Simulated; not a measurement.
## SnO2 (P4_2/mnm): the host for defect calculations

Before any defect goes in: SnO2 (P4_2/mnm) at rest, and how it screens a charge.

Method: plane-wave PAW DFT, PBEsol; relaxation of the host's cell and atoms; PAW set soft_1, in the first sound run; inputs show where later runs differ.

## (1) Starting point

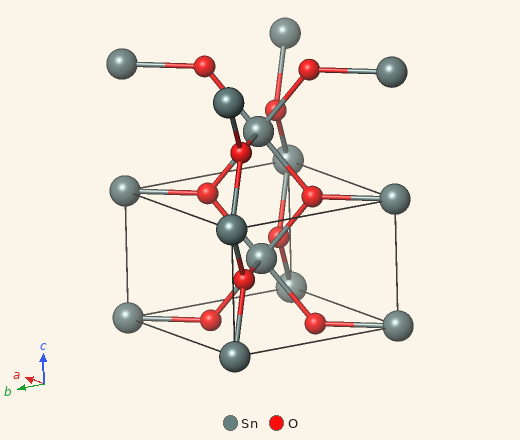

The starting structure, seen from a free direction (tin teal, oxygen red). 1×1×2 cells are drawn. Some periodic images of atoms are drawn too.

## (2) Host cell relaxation

Lattice and positions are set free, within the symmetry that the program keeps.

cell/input.yaml reads:

```yaml
crystal:
  lattice:
    - [4.764818, 0.0, 0.0]
    - [0.0, 4.764818, 0.0]
    - [0.0, 0.0, 3.2074998]
  atoms:
    - { symbol: Sn, position: [0.5, 0.5, 0.5] }
    - { symbol: Sn, position: [0.0, 0.0, 0.0] }
    - { symbol: O, position: [0.1940277, 0.8059723, 0.5] }
    - { symbol: O, position: [0.8059723, 0.1940277, 0.5] }
    - { symbol: O, position: [0.3059723, 0.3059723, 0.0] }
    - { symbol: O, position: [0.6940277, 0.6940277, 0.0] }
basis:
  ecutwfc: 420
  xc_grid: 2
hamiltonian:
  xc: pbesol
  pseudopotentials: { kind: paw, paw: { folder: soft_1 }, xc_functional: pbe }
kpoints:
  mp_grid: { grid: [6, 6, 9] }
scf:
  occupations: { method: fixed }
  max_iter: 100
relax:
  f_tol: 0.005
  max_steps: 60
  cell: {}
output:
  forces: true
  stress: true
checkpoint:
  write: "../cell.run"
  compress: false
  write_wavefunctions: false
  write_every: 100000
```

Command:

```console
> dft run input.yaml --threads 32 --pin off --max-ram 84787MiB --backend cuda --events-out ev --progress --plain --runs-dir out --max-vram 78GiB
```

Numbers of over 12 decimals in the logs are rounded to 6 here.

The log of the run:

```text
[... repeated set-up lines and file paths are left out, and long positions are rounded to six places ...]
Engine: dft, aarch64-unknown-linux-gnu
Pseudopotentials: kind: paw
Pseudopotential: Sn, paw, valence charge 14, recommended cutoff 420 eV (normal), soft_1/Sn.paw
Pseudopotential: O, paw, valence charge 6, recommended cutoff 420 eV (normal), soft_1/O.paw
Functional definition: PBEsol
  exchange = pbesol_x
  correlation = pbesol_c
[...]
Crystal: 6 atoms, lattice volume = 72.821 Å³
Basis set: ecut = 420 eV, 1435 PW (Γ), exchange–correlation on 64×64×48 points (8 copies of the dense FFT grid, shifted against one another)
Bands: 32, of which v1, the nominal top of the filled ones, is band 26 counted from 1 (25 counted from 0)
Symmetry: 16 space group operations
Space group: P42/mnm (ITA 136), of the structure as read, at distance tolerance 4.2e-5 Å
k-points: 50 of 324
Non-local potential: Sn, projectors of the file, l = 0: 2, l = 1: 2, l = 2: 2, l = 3: 1
Non-local potential: O, projectors of the file, l = 0: 2, l = 1: 2, l = 2: 1
PAW form: soft (Blöchl's): semilocal exchange-correlation on the pseudo side does not see the compensation charge
PAW frozen core: Sn, regenerated for the run's functional, and the local potential with it (the file was generated under x = pbe(κ = 0.804, μ = 0.219515), c = pbe(β = 0.066725))
PAW frozen core: O, regenerated for the run's functional, and the local potential with it (the file was generated under x = pbe(κ = 0.804, μ = 0.219515), c = pbe(β = 0.066725))
PAW one-centre angular grid: Sn, 590 points (default); XC on 64 Gauss nodes
PAW one-centre angular grid: O, 110 points (default); XC on 64 Gauss nodes
Initial density: superposition of atomic densities (chi_scale 0.1, normalization cell, long waves kept (reshape's long-wave potential 0.00 eV rms))
Initial wavefunctions: pseudopotential atomic-orbital guess
[...]
Functional: x = pbesol(κ = 0.804, μ = 0.123457), c = pbesol(β = 0.046)
SCF iter   1: F=—  HF=-14143.802544 eV  |Δ(HF+E_count)|=         —  Δρ=6.92e-2  dr2=2.57e0  Hψ=6253
preconditioner: auto → Resta (q_TF=auto, 2.579 Å⁻¹)  ε∞=3.5  [insulator: Δε(μ)=1.325 eV  Ē_g=19.864 eV  n_scr=18 (ndim 8)  ℏωp=31.4 eV  f_vac=0.000  ε∞_Penn≈3.5]
SCF iter   2: F=—  HF=-14143.302944 eV  |Δ(HF+E_count)|=   5.00e-1  Δρ=3.50e-2  dr2=4.57e-1  Hψ=3383
SCF iter   3: F=—  HF=-14143.241614 eV  |Δ(HF+E_count)|=   6.13e-2  Δρ=1.03e-2  dr2=7.14e-2  Hψ=2375
automatic band count: iteration 3 solves 30 bands in place of 32: the levels show a gap, and the empty bands left out lie too high to hold charge; the band table lists the bands solved (type scf.n_extra_bands for more)
SCF iter   4: F=—  HF=-14143.235077 eV  |Δ(HF+E_count)|=   6.54e-3  Δρ=1.92e-3  dr2=2.06e-3  Hψ=2158
[...]
SCF iter   8: F=-14143.236967 eV  HF=-14143.236967 eV  |Δ(HF+E_count)|=   1.22e-7  Δρ=2.34e-6  dr2=3.57e-9  Hψ=5650
SCF 1 converged in 8 iterations: F = -14143.236967 eV  dr2 = 3.57e-9
  greatest PAW one-centre occupation: 0.997 electrons in one spin orbital (limit 2), on the Sn atom at site 0 (counted from 0), in its partial waves of l = 2
relax step   1: F+E_penalty+E_count = -14143.23696716 eV  Δ(F+E_penalty+E_count) = +0.000e0 eV  max|allowed force component| = 2.593e-2 eV/Å  Δτ_max = 0.0000 Å  P = +0.508 GPa  Ω = 72.821 Å³  (8 SCF iters, dr2 threshold 1.00e-7 eV, accepted)
[... the SCF cycles and remarks between the steps are left out from here to the last step ...]
relax step   2: F+E_penalty+E_count = -14143.23694322 eV  Δ(F+E_penalty+E_count) = +2.394e-5 eV  max|allowed force component| = 5.616e-3 eV/Å  Δτ_max = 0.0027 Å  P = +0.022 GPa  Ω = 72.990 Å³  energy of the carried Pulay correction = -4.132e-4 eV  (4 SCF iters, dr2 threshold 6.00e-7 eV, accepted)
relax step   3: F+E_penalty+E_count = -14143.23698640 eV  Δ(F+E_penalty+E_count) = -4.319e-5 eV  max|allowed force component| = 4.621e-3 eV/Å  Δτ_max = 0.0008 Å  P = -0.002 GPa  Ω = 73.008 Å³  energy of the carried Pulay correction = -4.569e-4 eV  (3 SCF iters, dr2 threshold 9.94e-8 eV, accepted)
relax step   4: F+E_penalty+E_count = -14143.23698161 eV  Δ(F+E_penalty+E_count) = +4.791e-6 eV  max|allowed force component| = 2.709e-3 eV/Å  Δτ_max = 0.0001 Å  P = -0.003 GPa  Ω = 73.013 Å³  energy of the carried Pulay correction = -4.695e-4 eV  (3 SCF iters, dr2 threshold 1.13e-8 eV, accepted)
[...]
iter 1 solved again at ethr=2.30e-8 eV; its pass at ethr=3.10e-3 eV (dr2=1.20e-5 eV) is discarded
SCF iter   1: F=—  HF=-14143.237307 eV  |Δ(HF+E_count)|=         —  Δρ=3.16e-5  dr2=4.72e-8  Hψ=11182
[...]
SCF iter   2: F=—  HF=-14143.237446 eV  |Δ(HF+E_count)|=   1.40e-4  Δρ=1.56e-5  dr2=1.09e-8  Hψ=2932
SCF iter   3: F=—  HF=-14143.237447 eV  |Δ(HF+E_count)|=   7.71e-7  Δρ=3.50e-6  dr2=7.31e-10  Hψ=1996
SCF iter   4: F=-14143.237447 eV  HF=-14143.237447 eV  |Δ(HF+E_count)|=   3.44e-8  Δρ=2.71e-7  dr2=2.52e-11  Hψ=10097
SCF 5 converged in 4 iterations: F = -14143.237447 eV  dr2 = 2.52e-11
relax step   5: F+E_penalty+E_count = -14143.23744719 eV  Δ(F+E_penalty+E_count) = -4.656e-4 eV  max|allowed force component| = 2.716e-3 eV/Å  Δτ_max = 0.0000 Å  P = +0.011 GPa  Ω = 73.013 Å³  stress off target by 3.40e-2 GPa  SCF on the basis re-selected at this cell (its energy is not comparable with the rows above)  (4 SCF iters)
basis re-selected at this cell: Δ(F+E_penalty+E_count) = -4.656e-4 eV, ΔP = +0.013 GPa vs the last step (what re-selecting the basis moved, of the pressure what is left beyond the Pulay correction that the steps carried, after the strain that the cell walked [...]
SCF converged after 4 iterations
Free energy (F): -14143.237447 eV
Harris-Foulkes:  -14143.237447 eV  (|F-HF|=1.07e-10)
Internal energy: -14143.237447 eV  (E = F + TS)
E sigma→0 (E₀):  -14143.237447 eV
Fermi energy:    9.130906 eV
--- Per-component energies (eV) ---
  E_band       = -133.811509
  E_kinetic    = 1015.120365
  E_local      = -3198.456364  (includes V_loc(G=0)·N_el)
  E_nonlocal   = 505.972971
  E_hartree    = 1449.202269
  E_xc         = -530.120326
  E_vxc        = -521.862761  (∫ρ·V_xc dr)
  E_paw        = -9229.311581  (= ΣΔE_a)
  E_vpaw       = -832.994282  (= ΣTr[D̂ρ^β])
  E_aug_tail   = 0.003906  (compensation charges beyond the density's cutoff)
  E_ewald      = -4156.359518
  E_core_change = 0.710831  (= ΣΔE_core)
  E_smearing   = -0.000000  (= −TS)
  E_closure    = -0.000000  (closes the sum)
  Σ components = -14143.237447   (vs F -14143.237447, Δ=0.00e0)
--- Forces (eV/Å), atoms counted from 1 ---
  atom   1  Sn     0.00000000     0.00000000     0.00000000
  atom   2  Sn     0.00000000     0.00000000     0.00000000
  atom   3  O     -0.00271553     0.00271553     0.00000000
  atom   4  O      0.00271553    -0.00271553     0.00000000
  atom   5  O      0.00271553     0.00271553     0.00000000
  atom   6  O     -0.00271553    -0.00271553     0.00000000
  max |Σ_I F_I| component: 1.73e-18 eV/Å
--- Stress (GPa, compression-positive) ---
        0.033016       0.000000       0.000000
        0.000000       0.033016       0.000000
        0.000000       0.000000      -0.034006
  P = ⅓ Tr σ = 0.0107 GPa (0.107 kbar)
--- Band table (eV; the first three rows and the last of 50) ---
  k-point 0: bands = ["-11.8868", "-11.1467", "-10.8980", "-10.8743", "-10.8743", "-10.7984", "-10.7537", "-10.6698", "-10.6413", [... rest cut ...]
  k-point 1: bands = ["-11.8302", "-11.0793", "-10.9864", "-10.9864", "-10.8765", "-10.8087", "-10.7490", "-10.6702", "-10.6574", [... rest cut ...]
--- Relaxed structure (4 steps of the walk, 4 accepted, 1 SCFs on fresh bases) ---
  F+E_penalty+E_count = -14143.23744719 eV   max|allowed force component| = 2.716e-3 eV/Å   (the final SCF, on the basis selected at the relaxed cell)
  cell:  # Å, volume = 73.0131 Å³
    - [4.767812, 0, 0.0]
    - [0, 4.767812, 0.0]
    - [0.0, 0.0, 3.211903]
  atoms:
    - { symbol: Sn, position: [0.500000, 0.500000, 0.500000] }
    - { symbol: Sn, position: [0, 0, 0.0] }
    - { symbol: O, position: [0.193728, 0.806272, 0.500000] }
    - { symbol: O, position: [0.806272, 0.193728, 0.500000] }
    - { symbol: O, position: [0.306272, 0.306272, 0.0] }
    - { symbol: O, position: [0.693728, 0.693728, 0.0] }
```

Wall time 2.6 s (1 × NVIDIA GB200 with 32 threads of Arm Neoverse V2, shared host); peak memory 0.95 GiB; 8.1 s of CPU time.

The steps of the relaxation:

| step | energy less that of the first step (eV) | largest force component (eV/Å) | pressure (GPa) | volume (Å³) |
| --- | --- | --- | --- | --- |
| 1 | 0.0000 | 0.0259 | 0.51 | 72.82 |
| 2 | 0.0000 | 0.0056 | 0.02 | 72.99 |
| 3 | 0.0000 | 0.0046 | 0.00 | 73.01 |
| 4 | 0.0000 | 0.0027 | 0.00 | 73.01 |
| 5* | -0.0005 | 0.0027 | 0.01 | 73.01 |

Relaxation steps marked * repeat the geometry before them on a plane-wave basis chosen anew for their cell, so energy and pressure can jump there.

The run keeps the 16 symmetry operations that it works with, so distortions that break them were not tested.

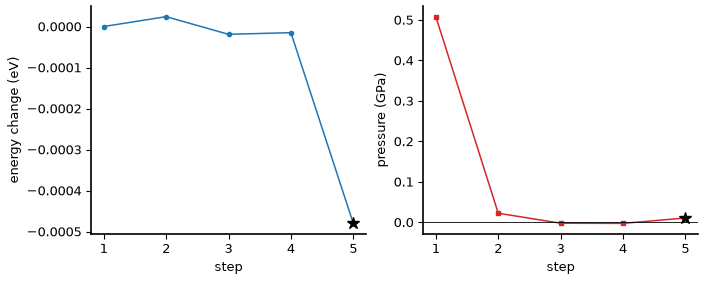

Energy and pressure along the relaxation. Stars mark steps on a basis chosen anew.

| conventional cell, symmetrised | before | after | change |
| --- | --- | --- | --- |
| a (Å) | 4.765 | 4.768 | +0.1 % |
| b (Å) | 4.765 | 4.768 | +0.1 % |
| c (Å) | 3.207 | 3.212 | +0.1 % |
| volume (Å³/atom) | 12.14 | 12.17 | +0.3 % |

Final coordinates:

```xyz
6
Lattice="4.7678 0.0000 0.0000 0.0000 4.7678 0.0000 0.0000 0.0000 3.2119" Properties=species:S:1:pos:R:3 pbc="T T T"
Sn    2.3839    2.3839    1.6060
Sn    0.0000    0.0000    0.0000
O     0.9237    3.8441    1.6060
O     3.8441    0.9237    1.6060
O     1.4602    1.4602    0.0000
O     3.3076    3.3076    0.0000
```

This step gave:

```yaml
pressure: 0.01068 GPa
```

The cell grew by 0.3 % in volume.

## (3) Dielectric tensors of the host

The response to a uniform electric field gives the electronic dielectric tensor.

This step: plane-wave PAW DFPT, PBEsol; dielectric tensors, Born charges and zone-centre modes of the host; PAW set soft_1.

eps/input.yaml reads:

```yaml
crystal:
  lattice:
    - [4.7678118222, 0.0, 0.0]
    - [0.0, 4.7678118222, 0.0]
    - [0.0, 0.0, 3.2119026566]
  atoms:
    - { symbol: Sn, position: [0.5, 0.5, 0.5] }
    - { symbol: Sn, position: [0.0, 0.0, 0.0] }
    - { symbol: O, position: [0.193727843, 0.806272157, 0.5] }
    - { symbol: O, position: [0.806272157, 0.193727843, 0.5] }
    - { symbol: O, position: [0.306272157, 0.306272157, 0.0] }
    - { symbol: O, position: [0.693727843, 0.693727843, 0.0] }
basis:
  ecutwfc: 420
hamiltonian:
  xc: pbesol
  pseudopotentials: { kind: paw, paw: { folder: soft_1 }, xc_functional: pbe }
kpoints:
  mp_grid: { grid: [5, 5, 7] }
scf:
  occupations: { method: fixed }
  max_iter: 100
phonons:
  method: dfpt
  dielectric: true
  rigid_motions: translations
```

The log of the run:

```text
[...]
Crystal: 6 atoms, lattice volume = 73.013 Å³
Basis set: ecut = 420 eV, 1435 PW (Γ), exchange–correlation on 64×64×48 points (8 copies of the dense FFT grid, shifted against one another)
Bands: 32, of which v1, the nominal top of the filled ones, is band 26 counted from 1 (25 counted from 0)
Symmetry: 16 space group operations
k-points: 88 of 175 (irreducible under 1 space group operation, time reversal used)
[...]
SCF iter   1: F=—  HF=-14143.798405 eV  |Δ(HF+E_count)|=         —  Δρ=6.90e-2  dr2=2.55e0  Hψ=10900
[...]
SCF iter   2: F=—  HF=-14143.303003 eV  |Δ(HF+E_count)|=   4.95e-1  Δρ=3.49e-2  dr2=4.57e-1  Hψ=5946
[...]
SCF iter  10: F=-14143.237194 eV  HF=-14143.237194 eV  |Δ(HF+E_count)|=  9.46e-11  Δρ=7.13e-8  dr2=1.97e-12  Hψ=19266
SCF 1 converged in 10 iterations: F = -14143.237194 eV  dr2 = 1.97e-12
[...]
the response reads at least the filled bands of the reference SCF and the lowest empty band at each k-point, and that SCF's band table does not vouch for those bands. The notice of the band table in this run's record says why
[...]
NSCF: frozen V_eff on 1 k-points
[...]
NSCF: frozen V_eff on 24 k-points, pencils in batches of 32, up to order 128
[...]
DFPT response loops at q = (0, 0, 0) (fractional): preconditioner auto → Resta (q_TF=auto, 2.578 Å⁻¹)  ε∞=8.1 (no band partly filled); β = 1.00, the filter's whole step (`scf.mixing.beta` (0.50) is not read by the response loops at its default; [...]
[...]
DFPT response loops at Γ: preconditioner auto → Resta (q_TF=auto, 2.578 Å⁻¹)  ε∞=8.1 (no band partly filled); β = 1.00, the filter's whole step (`scf.mixing.beta` (0.50) is not read by the response loops at its default; [...]
── the response to a field inside a basis, on 8×8×12 k-points: an SCF that follows is theirs, and a resumed run solves both again ──
[...]
Bands: 27, of which v1, the nominal top of the filled ones, is band 26 counted from 1 (25 counted from 0)
k-points: 60 of 768
[...]
Eigensolver: Dense (60 Hₖ)
[...]
SCF 1 converged in 4 iterations: F = -14143.141844 eV  dr2 = 6.75e-8
[...]
SCF converged after 10 iterations
[...]
--- Phonons (Γ-DFPT): 4 representative perturbations + reference (Σ response iterations 21) ---
  k mesh reduced under 1 symmetry operation, with k and −k counted as one. Each operation leaves every solved perturbation unchanged. A smaller set is not considered because the run solves the response to a homogeneous field
  ASR residual: 2.762e-5 → 0.000e0 eV/Å²; symmetrization residual: 2.592e-10 eV/Å²
  ASR residual per site (eV/Å²): 1.56e-5 1.56e-5 2.76e-5 2.76e-5 2.76e-5 2.76e-5
  Γ frequencies (cm⁻¹): 0.00 0.00 0.00 103.68 143.31 219.69 219.69 271.47 271.47 341.94 447.68 453.43 453.43 545.01 575.67 575.67 607.03 732.51
  ε∞ (high-frequency dielectric tensor):
        4.598334     0.000000     0.000000
        0.000000     4.598334     0.000000
        0.000000     0.000000     4.907023
  ε⁰ (static dielectric tensor: ions relaxed, cell fixed):
       13.480646    -0.000000     0.000000
       -0.000000    13.480646     0.000000
        0.000000     0.000000    10.415323
  ε⁰ − ε∞ (ionic part):
        8.882312    -0.000000     0.000000
       -0.000000     8.882312     0.000000
        0.000000     0.000000     5.508300
  softest optical mode at Γ: 103.68 cm⁻¹; the repairs (sum rule, projections) moved no ω² at Γ by more than (0.73 cm⁻¹)²
  Born effective charges Z* (e; rows j = field, columns β = displacement):
    site 0:
         4.13426   -0.49167    0.00000
        -0.49167    4.13426    0.00000
         0.00000    0.00000    4.54350
    site 1:
         4.13426    0.49167    0.00000
         0.49167    4.13426    0.00000
         0.00000    0.00000    4.54350
    site 2:
        -2.06713    0.75985   -0.00000
         0.75985   -2.06713   -0.00000
        -0.00000   -0.00000   -2.27175
    site 3:
        -2.06713    0.75985   -0.00000
         0.75985   -2.06713   -0.00000
        -0.00000   -0.00000   -2.27175
    site 4:
        -2.06713   -0.75985   -0.00000
        -0.75985   -2.06713   -0.00000
        -0.00000   -0.00000   -2.27175
    site 5:
        -2.06713   -0.75985   -0.00000
        -0.75985   -2.06713   -0.00000
        -0.00000   -0.00000   -2.27175
  Z* charge neutrality: 1.131e-2 e pre-enforcement
  solved inside a basis spanned on kpoints, on 8×8×12 k-points, its susceptibility summed on 10×10×14: ε∞ is read to err by 2.6e-2, Z* by 3.2e-2 e (field_mesh: kpoints solves on kpoints); Z* is corrected for what the basis lacks
  optical modes at Γ without the LO–TO term, one row a degenerate level:
      ω (cm⁻¹)  modes    IR ((D/Å)²/amu)
        103.68      1             0.0000
        143.31      1             0.0000
        219.69      2            19.6146
        271.47      2             4.8726
        341.94      1             0.0000
        447.68      1            37.7920
        453.43      2             0.0000
        545.01      1             0.0000
        575.67      2            44.9427
        607.03      1             0.0000
        732.51      1             0.0000
  optical modes at Γ + LO–TO along q̂ = [1.0000, 0.0000, 0.0000]:
      ω (cm⁻¹)  modes    IR ((D/Å)²/amu)
        103.68      1             0.0000
        143.31      1             0.0000
[...]
optical modes at Γ + LO–TO along q̂ = [0.0000, 1.0000, 0.0000]:
      ω (cm⁻¹)  modes    IR ((D/Å)²/amu)
[...]
732.51      1             0.0000
  optical modes at Γ + LO–TO along q̂ = [0.0000, 0.0000, 1.0000]:
      ω (cm⁻¹)  modes    IR ((D/Å)²/amu)
        103.68      1             0.0000
        143.31      1             0.0000
        219.69      2            19.6146
        271.47      2             4.8726
        341.94      1             0.0000
        453.43      2             0.0000
        545.01      1             0.0000
        575.67      2            44.9427
        607.03      1             0.0000
        652.23      1            37.7920
        732.51      1             0.0000
```

The job ended after 11 s (1 × NVIDIA GB200 with 32 threads; peak memory 1.8 GiB).

In the SCF lines HF is the Harris–Foulkes energy and dr2 the Hartree energy of the density residual, in eV; the loop may stop once dr2 is under the threshold and the program's other checks hold. Hψ counts applications of the Hamiltonian.

Electronic dielectric tensor:

```
4.60 0.00 0.00
0.00 4.60 0.00
0.00 0.00 4.91
```

Static dielectric tensor:

```
13.48  0.00  0.00
 0.00 13.48  0.00
 0.00  0.00 10.42
```

The principal values of the electronic dielectric tensor are 4.60, 4.60 and 4.91. The principal values of the static dielectric tensor are 10.42, 13.48 and 13.48.

[end of part 1 of 2]

[Logs are printed without paths, hosts, clocks, repeated set-up lines and the standing remarks that a program may print on its own settings, such as how far it seeks lower states.]

[Hosts, paths, dates, database ids (printed as entryN), source tags and the programs' standing remarks are cut or masked in the printed files.]

[Runs of the host that timed out are not shown.]

[For some hosts the program warned that the k-mesh of the response run may be too coarse for force constants and the static dielectric constant; such warnings are not always shown.]

[The program warned that the k-mesh of a response run behind this text may be too coarse: force constants, and the static dielectric constant and all else formed from them, are not shown converged.]
